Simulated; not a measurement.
# Single-point calculation, with input and output: AgI

AgI (2 atoms in the cell), computed with DFT, PBE, PAW with the program's default frozen-core files, scalar-relativistic, no spin polarisation.

The structure derives from an entry of the Crystallography Open Database. It belongs to a series of runs on one base structure; here: shortest bond scaled by 1, PAW files. Figures and captions count atoms from 1; the log counts them from 0 in places.

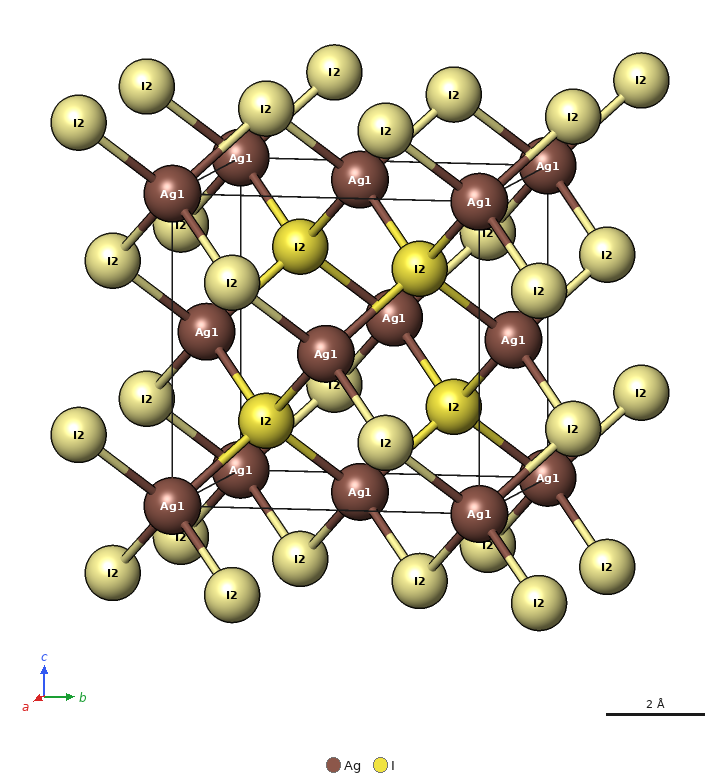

*The input geometry (ball-and-stick view of the cell 4 times as large as that of the calculation, set on its symmetry axes, seen slightly off an axis; neighbours outside the cell are drawn fainter; atoms are numbered from 1 in the order of the input). An atom can appear more than once, as a periodic image.*

## Input file
```yaml
crystal:
  lattice:
    - [0.0, 3.2365, 3.2365]
    - [3.2365, 0.0, 3.2365]
    - [3.2365, 3.2365, 0.0]
  atoms:
    - { symbol: Ag, position: [0.0, 0.0, 0.0] }
    - { symbol: I, position: [0.25, 0.25, 0.25] }
kpoints:
  mp_grid: { grid: [6, 6, 6] }
scf:
  occupations: { method: fermi_dirac, width: 0.03 }
hamiltonian:
  xc: pbe
  pseudopotentials: { kind: paw }
output:
  forces: true
  stress: true
  eigenvalues: true
  populations: true
  write_density: true
  write_potential: true
  elf: true
  volumetric_format: npy
```

Machine: 1 thread of Arm Neoverse V1, 112 GiB of memory available, shared host.

Command:
```bash
dft run input.yaml --threads 1 --pin off --max-ram 2048MiB --backend cpu --events-out ev --progress --plain --runs-dir out
```

## Output
```
Engine: dft, aarch64-unknown-linux-gnu
Pseudopotentials: kind: paw
Pseudopotential: Ag, paw, valence charge 19, recommended cutoff 420 eV (normal), Ag.paw
Pseudopotential: I, paw, valence charge 17, recommended cutoff 420 eV (normal), I.paw
Functional definition: PBE
  parameter kappa = 0.804
  parameter beta = 0.06672455060314922
  exchange = pbe_x(kappa = kappa, mu = beta*pi^2/3)
  correlation = pbe_c(beta = beta)
Crystal: 2 atoms, lattice volume = 67.804 Å³
Basis set: ecut = 420 eV, 1363 PW (Γ), exchange–correlation on 64×64×64 points (8 copies of the dense FFT grid, shifted against one another)
Bands: 22, of which v1, the nominal top of the filled ones, is band 18 counted from 1 (17 counted from 0)
Symmetry: 24 space group operations
Space group: F-43m (ITA 216), of the structure as read, at distance tolerance 4.1e-5 Å
k-points: 16 of 216 (time reversal used)
Non-local potential: Ag, projectors of the file, l = 0: 3, l = 1: 2, l = 2: 2, l = 3: 1
Non-local potential: I, projectors of the file, l = 0: 2, l = 1: 2, l = 2: 2, l = 3: 2
PAW form: soft (Blöchl's): semilocal exchange-correlation on the pseudo side does not see the compensation charge
PAW one-centre angular grid: Ag, 590 points (default); XC on 64 Gauss nodes
PAW one-centre angular grid: I, 590 points (default); XC on 64 Gauss nodes
Initial density: superposition of atomic densities (neutral atoms: chi_scale 0, normalization atom), corrected by the library's trained network
Initial wavefunctions: pseudopotential atomic-orbital guess
Functional: x = pbe(κ = 0.804, μ = 0.2195149727645171), c = pbe(β = 0.06672455060314922)
SCF iter   1: F=—  HF=-15103.973749 eV  |F-HF|=—  |Δ(HF+E_count)|=         —  Δρ=9.10e-4  dr2=1.03e-3  ethr=1.77e-3  ⟨swp⟩=6.4  Hψ=1734  notcnv=0
preconditioner: auto → none  [insulator: Δε(μ)=1.337 eV  Ē_g=9.691 eV  σ=0.030 eV  W_gap=1.00  n_scr=14 (ndim 8)  ℏωp=19.1 eV  f_vac=0.216  D(μ)=0.00/eV (n_scr^D=0)  ε∞_Penn≈4.9]
SCF iter   2: F=—  HF=-15103.973834 eV  |F-HF|=—  |Δ(HF+E_count)|=   8.55e-5  Δρ=6.86e-4  dr2=2.87e-4  ethr=2.86e-6  ⟨swp⟩=3.0  Hψ=742  notcnv=0
SCF iter   3: F=—  HF=-15103.973856 eV  |F-HF|=—  |Δ(HF+E_count)|=   2.11e-5  Δρ=2.52e-4  dr2=3.75e-5  ethr=7.97e-7  ⟨swp⟩=2.0  Hψ=624  notcnv=0
SCF iter   4: F=—  HF=-15103.973880 eV  |F-HF|=—  |Δ(HF+E_count)|=   2.39e-5  Δρ=1.19e-4  dr2=9.21e-6  ethr=1.04e-7  ⟨swp⟩=2.1  Hψ=473  notcnv=0
SCF iter   5: F=—  HF=-15103.973894 eV  |F-HF|=—  |Δ(HF+E_count)|=   1.48e-5  Δρ=3.32e-5  dr2=6.62e-7  ethr=2.56e-8  ⟨swp⟩=2.0  Hψ=496  notcnv=0
SCF iter   6: F=-15103.973895 eV  HF=-15103.973895 eV  |F-HF|=3.59e-8  |Δ(HF+E_count)|=   1.11e-6  Δρ=4.74e-6  dr2=1.85e-8  ethr=2.78e-10  ⟨swp⟩=8.2  Hψ=2546  notcnv=0
SCF 1 converged in 6 iterations: F = -15103.973895 eV  dr2 = 1.85e-8
  greatest PAW one-centre occupation: 1.000 electrons in one spin orbital (limit 2), on the Ag atom at site 0 (counted from 0), in its partial waves of l = 0
```

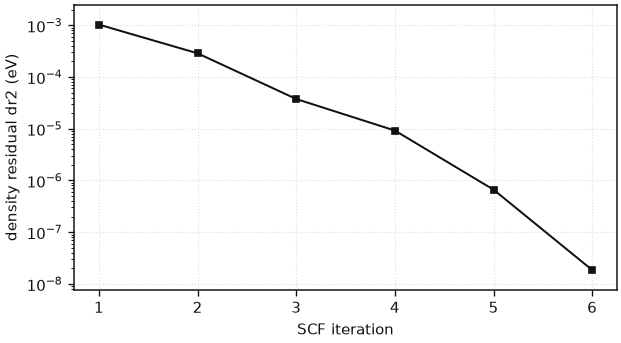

*Convergence of the self-consistent field: density residual dr2 against the SCF iteration.*

The residual falls at every step.

```
SCF converged after 6 iterations
Free energy (F): -15103.973895 eV
Harris-Foulkes:  -15103.973895 eV  (|F-HF|=3.59e-8)
Internal energy: -15103.973895 eV  (E = F + TS)
E sigma→0 (E₀):  -15103.973895 eV
Fermi energy:    7.644082 eV
--- Per-component energies (eV) ---
  E_band       = -775.751627
  E_kinetic    = 717.280851
  E_local      = -5488.008187  (includes V_loc(G=0)·N_el)
  E_nonlocal   = -8.101851
  E_hartree    = 2598.660662
  E_xc         = -311.755942
  E_vxc        = -361.895176  (∫ρ·V_xc dr)
  E_paw        = -8721.041061  (= ΣΔE_a)
  E_vpaw       = -832.350190  (= ΣTr[D̂ρ^β])
  E_aug_tail   = 0.000282  (compensation charges beyond the density's cutoff)
  E_ewald      = -3891.008651
  E_smearing   = -0.000000  (= −TS)
  E_closure    = 0.000000  (closes the sum)
  Σ components = -15103.973895   (vs F -15103.973895, Δ=0.00e0)
--- Forces (eV/Å), atoms counted from 1 ---
  atom   1  Ag     0.00000000     0.00000000     0.00000000
  atom   2  I     -0.00000000    -0.00000000     0.00000000
  max |Σ_I F_I| component: 1.85e-17 eV/Å
--- Stress (GPa, compression-positive) ---
        2.242451       0.000000       0.000000
       -0.000000       2.242451       0.000000
       -0.000000       0.000000       2.242451
  P = ⅓ Tr σ = 2.2425 GPa (22.425 kbar)
--- Band table (eV; the first three rows and the last of 16) ---
  k-point 0: bands = ["-83.6371", "-47.1540", "-47.1540", "-47.1540", "-37.8975", "-37.8975", "-37.8975", "-37.8940", "-37.8940", "-5.9079", "2.6776", "2.6776", "2.6776", "3.8451", "3.8451", "6.9579", "6.9579", "6.9579", "8.2970", "12.7087", "12.7087", "12.7087"]
  k-point 1: bands = ["-83.6371", "-47.1541", "-47.1540", "-47.1540", "-37.8976", "-37.8975", "-37.8975", "-37.8940", "-37.8940", "-5.8363", "2.6416", "2.7243", "2.7243", "3.8400", "3.8400", "5.9152", "6.7676", "6.7676", "9.1879", "12.4597", "12.9903", "12.9903"]
  k-point 2: bands = ["-83.6371", "-47.1541", "-47.1540", "-47.1540", "-37.8977", "-37.8975", "-37.8975", "-37.8940", "-37.8940", "-5.6865", "2.6529", "2.8125", "2.8125", "3.8531", "3.8531", "4.6164", "6.4035", "6.4035", "9.7031", "13.2328", "13.2328", "13.2659"]
  k-point 15: bands = ["-83.6371", "-47.1541", "-47.1541", "-47.1541", "-37.8978", "-37.8975", "-37.8974", "-37.8940", "-37.8939", "-5.5087", "2.5970", "3.0690", "3.1870", "3.8366", "4.1035", "4.1039", "4.8780", "5.2685", "11.4444", "11.5127", "14.2753", "14.4348"]
--- Löwdin populations: 2 sites ---
  site symbol       q [e]
     0     Ag     18.5313
     1      I     17.3322
  spilling = 0.003790 (of n_electrons = 36.000000)
```

## File populations.tsv
```
# site	symbol	l	j	q
# orbitals = lowdin
# n_electrons = 36.000000
# spilling = 0.003790
0	Ag	0_4S	-	1.996955
0	Ag	0_5S	-	0.586670
0	Ag	1_4P	-	5.999355
0	Ag	2_4D	-	9.948323
1	I	0_5S	-	1.916269
1	I	1_5P	-	5.416453
1	I	2_4D	-	9.999519
```

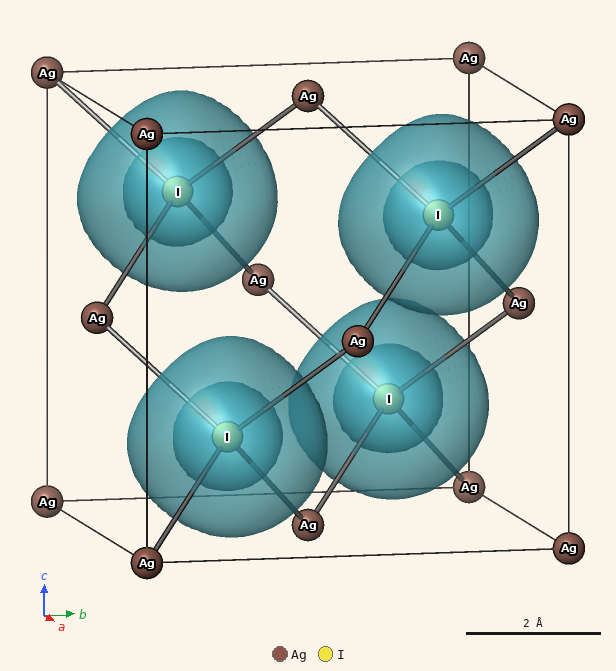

*Isosurface of the electron localisation function at 0.6 (cyan), seen slightly off an axis. Only the valence region is drawn (cores and ρ < 0.01 e/Å³ removed). Sticks mark near contacts. The outline is the cell set on symmetry axes.*

Along the contacts the grid gives the following. Ag–I (2.80 Å): the ELF peaks at about 0.65 in the valence shell of I, 1.1 Å from its nucleus, and drops to about 0.15 between the two atoms. Core electrons are frozen (PAW), so the fields are smoothed inside the atomic spheres.

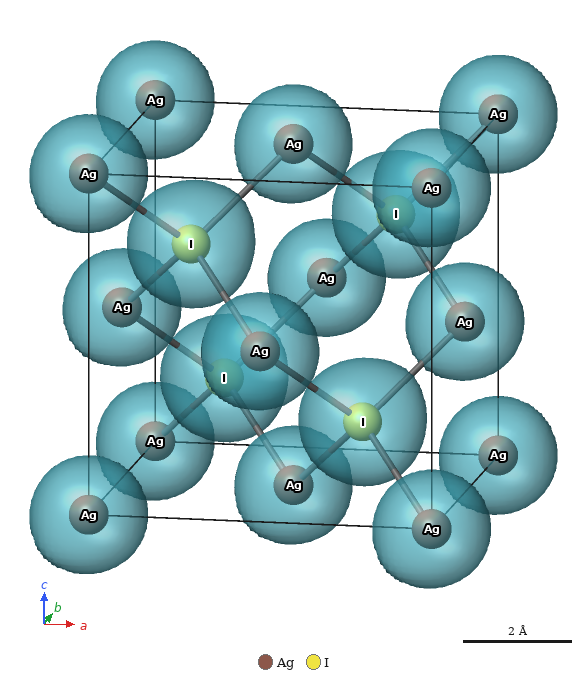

*Isosurface of the valence electron density at 0.4 e/Å³ (cyan), seen slightly off an axis. Sticks mark near contacts. The outline is the cell set on symmetry axes.*

At this value the density breaks into separate islands; it holds about 85 % of the electrons treated as valence (semicore included). It is pinched off along the Ag–I (2.80 Å) contacts. On the grid the lowest density along these lines, outside the cores, is 0.32 e/Å³ (Ag–I, 2.80 Å).

## Key numbers

```tsv
quantity	value
outcome	converged
space group (tolerance 0.01 Å)	F-43m (216)
electrons treated	36
free energy	−15103.9739 eV
Fermi energy	7.644 eV
gap on the k-point mesh	1.34 eV
pressure	2.24 GPa
largest force (length of the vector)	under 0.001 eV/Å
wall time	4.1 s
peak memory	0.31 GiB
```
